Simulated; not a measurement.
# InSe (layers cut from the bulk crystal): the gap up the ladder of methods, part 2 of 2

Wanted: a ladder of band gaps for InSe (layers cut from the bulk crystal), cheapest first.

Density functionals, hybrids and G0W0, plane waves, PAW. Known limits of the many-body steps: not at the basis limit; coarse mesh for a sheet; no spin-orbit coupling.

So far. Step 5 (HSE06 on the 6×6×1 mesh): The gap stands +0.78 eV against PBE. Step 6 (PBE0 on the 6×6×1 mesh): The gap stands +1.43 eV against PBE.

In doubt: masses and optical values from hybrid runs of this build are listed as unsure (step 8), which bears on the screening that GW takes from such a start.

### 7. G0W0@PBE, 6×6×1 mesh, 776 empty bands, screening to 80 eV

Now the one-shot GW correction: screening in the RPA, then the self-energy of the levels asked for.

This step: G0W0 on PBE, plane waves, PAW.

input.yaml reads:

```yaml
crystal:
  lattice:
    - [4.0283608186, 0.0, 0.0]
    - [-2.0141804093, 3.4886628045, 0.0]
    - [0.0, 0.0, 34.0]
  atoms:
    - { symbol: Se, position: [0.3333333333, 0.6666666667, 0.4208345916] }
    - { symbol: In, position: [0.6666666667, 0.3333333333, 0.4589064024] }
    - { symbol: In, position: [0.6666666667, 0.3333333333, 0.5410935976] }
    - { symbol: Se, position: [0.3333333333, 0.6666666667, 0.5791654084] }
  periodic: [true, true, false]
kpoints:
  mp_grid: { grid: [6, 6, 1] }
hamiltonian:
  xc: pbe
scf:
  occupations: { method: fixed }
  convergence: { dr2_threshold: 1.0e-10 }
gw:
  n_empty_bands: 776
  ecut_chi: 80.0
  qp_bands: [v2, c2]
  qp_kpoints: band_edges
  screening: { model: contour_deformation }
```

The run is started by

```console
dft run input.yaml --threads 3 --pin off --max-ram 92160MiB --backend cuda --events-out ev --progress --plain --runs-dir out --devices 1 --max-vram 13GiB  # rebuilt from the run's record
```

Numbers of over 12 decimals in the logs are rounded to 6 here.

What it wrote:

```text
GPUs: using 1 of 1 available (devices: 1).
[...]
GPU FFT provider: cuFFT
GPU libraries: cuBLAS 13.8.2, cuFFT 12.4.0, cuSOLVER 12.3.4
Crystal: 4 atoms, lattice volume = 477.822 Å³
Basis set: ecut = 420 eV, 9353 PW (Γ)
Bands: 35, of which v1, the nominal top of the filled ones, is band 29 counted from 1 (28 counted from 0)
Symmetry: 12 space group operations
[...]
k-points: 7 of 36 (time reversal used)
[...]
1    31     -2.4826    -7.4130    -3.6109   -11.4969  0.7685    -2.0034    -2.0096  root
[...]
6    28     -7.2465   -16.8278     2.1537   -13.9260  0.7078    -8.0190    -7.9945  root
     6    29     -7.0576   -14.8603     1.2710   -12.7865  0.7465    -7.8797    -7.8604  root
     6    30     -3.4140    -6.9279    -3.0834   -10.3020  0.7731    -3.1215    -3.1234  root
     6    31     -2.8801   -10.3925    -3.5421   -14.5777  0.7587    -2.2265    -2.2370  root
[key lines of the parts left out:]
SCF converged after 9 iterations
Free energy (F): -22135.920506 eV
Fermi energy:    -5.989695 eV
```

Run time: 35 s. Hardware: 1 × NVIDIA H100 80GB HBM3 (shared by 6 runs) with 3 threads of AMD EPYC 7R13 (Zen 3), shared host; peak memory 2.9 GiB.

This step gave:

- bands summed: 805
- plane waves in the screening matrix: 727
- G0W0 gap on the mesh: 2.832 eV
- k of the valence top: 0, 0.1667, 0
- k of the conduction bottom: 0, 0, 0
- starting gap on the mesh: 1.625 eV
- least direct G0W0 gap on the computed points: 2.899 eV

The gap on the mesh goes from 1.62 eV to 2.83 eV, a correction of +1.21 eV. Between the two edge states, bare exchange in place of the xc potential would open the gap by 5.31 eV, and correlation takes back 4.10 eV.

### 8. G0W0@HSE06, 6×6×1 mesh, 360 empty bands, screening to 48 eV

The same correction from a different start measures what one shot leaves open. Bands and cutoff are not those of the step before, so part of the change comes from them.

This step: G0W0 on HSE06, plane waves, PAW.

input.yaml: that of step 7 with these lines changed.

```diff
@@ -14,9 +14,8 @@
 hamiltonian:
-  xc: pbe
+  xc: hse06
 scf:
   occupations: { method: fixed }
-  convergence: { dr2_threshold: 1.0e-10 }
 gw:
-  n_empty_bands: 776
-  ecut_chi: 80.0
+  n_empty_bands: 360
+  ecut_chi: 48.0
   qp_bands: [v2, c2]
```

What it wrote:

```text
GPUs: using 1 of 1 available (devices: 1).
[...]
GPU FFT provider: cuFFT
GPU libraries: cuBLAS 13.8.2, cuFFT 12.4.0, cuSOLVER 12.3.4
Crystal: 4 atoms, lattice volume = 477.822 Å³
Basis set: ecut = 420 eV, 9353 PW (Γ)
Bands: 35, of which v1, the nominal top of the filled ones, is band 29 counted from 1 (28 counted from 0)
Symmetry: 12 space group operations
[...]
k-points: 7 of 36 (time reversal used)
[...]
1    30     -3.1768   -10.1303    -2.8356   -13.7098  0.7991    -2.4246    -2.4331  root
     1    31     -2.2309    -7.0359    -3.2413   -10.8216  0.8035    -1.6816    -1.6864  root
[...]
6    28     -7.9826   -16.8321     2.0774   -14.5659  0.7533    -8.1723    -8.1714  root
     6    29     -7.6704   -14.8406     1.3034   -13.2132  0.7843    -7.9960    -7.9943  root
     6    30     -3.3614    -6.5837    -2.8328    -9.8276  0.8063    -2.9479    -2.9504  root
     6    31     -2.5388    -9.9708    -3.1163   -13.8739  0.7960    -1.7415    -1.7521  root
[key lines of the parts left out:]
Free energy (F): -22146.944187 eV
Fermi energy:    -6.539657 eV
```

Wall time 75 s (1 × NVIDIA H100 80GB HBM3 (shared by 6 runs) with 3 threads); peak memory 2.5 GiB.

This step gave:

```yaml
bands_summed: 389
plane_waves_in_the_screening_matrix: 351
g0w0_gap_on_the_mesh: 3.312 eV
k_of_the_valence_top: 0, 0.1667, 0
k_of_the_conduction_bottom: 0, 0, 0
starting_gap_on_the_mesh: 2.406 eV
least_direct_g0w0_gap_on_the_computed_points: 3.385 eV
```

Against the run with 6×6×1 mesh, 776 empty bands, screening to 80 eV on PBE, the gap moves by +0.48 eV, while the start moved by +0.78 eV.

### 9. Gap and cost by level

Times are wall times on 1 × NVIDIA H100 80GB HBM3 (shared by 6 runs) with 3 threads of AMD EPYC 7R13 (Zen 3), shared host, good to a factor of about two. G0W0 rows are gaps on the mesh, lowered by the amount that the mesh misses the start's edges, a rough step that assumes the same correction there, and left as they are where G0W0 moved an edge. Each GW time includes its own self-consistent start, and the row with a band path holds that path's cost.

| level | mesh | empty bands, cutoff | gap (eV) | least direct gap (eV) | time |
| --- | --- | --- | --- | --- | --- |
| PBE | 6×6×1 | - | 1.62 | 1.69 | 12 s |
| PBE+SOC | 6×6×1 | - | 1.60 | 1.63 | 11 s |
| r2SCAN | 6×6×1 | - | 2.05 | 2.10 | 7.4 s |
| HSE06 | 6×6×1 | - | 2.40 | 2.46 | 45 s |
| PBE0 | 6×6×1 | - | 3.06 | 3.12 | 31 s |
| G0W0@PBE | 6×6×1 | 776, 80 eV | 2.83 | - | 35 s |
| G0W0@HSE06 | 6×6×1 | 360, 48 eV | 3.31 | - | 75 s |

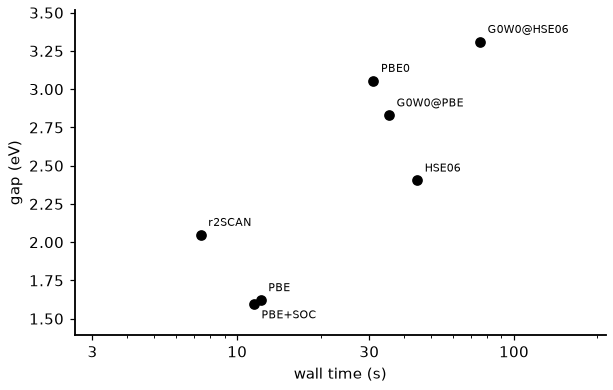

Gap against wall time for each level.

### 10. Outcome

```
PBE              : 1.62 eV
PBE+SOC          : 1.60 eV
r2SCAN           : 2.05 eV
HSE06            : 2.40 eV
PBE0             : 3.06 eV
G0W0@PBE         : 2.83 eV (805 bands)
G0W0@HSE06       : 3.31 eV (389 bands)
how G0W0 is read : gap on the mesh, lowered by the amount that the mesh misses the start's edges, a rough step that assumes the same correction there
known limits     : not at the basis limit; coarse mesh for a sheet; no spin-orbit coupling
```

In words: The lowest rung within 0.25 eV of G0W0@PBE is PBE0 (3.06 eV), though that yardstick moves with the start of G0W0. Of the functionals, PBE0 lies nearest G0W0@PBE (+0.23 eV). The G0W0 values span 0.48 eV over their starting points, which themselves span 0.78 eV; the highest and lowest are at different counts of bands, so the spread is not like for like. PBE0 lies 0.65 eV above HSE06, from the long-range exchange that HSE06 screens away. Spin-orbit coupling changes the PBE gap by −0.02 eV; only rows marked SOC hold it. The G0W0 rows differ in bands and cutoff, so their differences hold a basis part of either sign. Bands and cutoff are finite, so the gap is not at the basis limit. The miss can reach some tenths of an eV and take either sign; the mesh is an error of its own. The mesh in the plane is coarse for a sheet; gap and any exciton binding can still move on denser ones.

[Paths, hosts, dates, memory and timing lines, banners, echoed tables and standing remarks are left out of the program output.]

[Logs are printed without paths, hosts, clocks, repeated set-up lines and the standing remarks that a program may print on its own settings, such as how far it seeks lower states.]

[Runs of the session that timed out or met a known fault of the program may be left out.]

[Cells called generated may have been cut or substituted from an entry of the Crystallography Open Database or the Materials Project.]

[Hosts, paths, dates, database ids (printed as entryN), source tags and the programs' standing remarks are cut or masked in the printed files.]
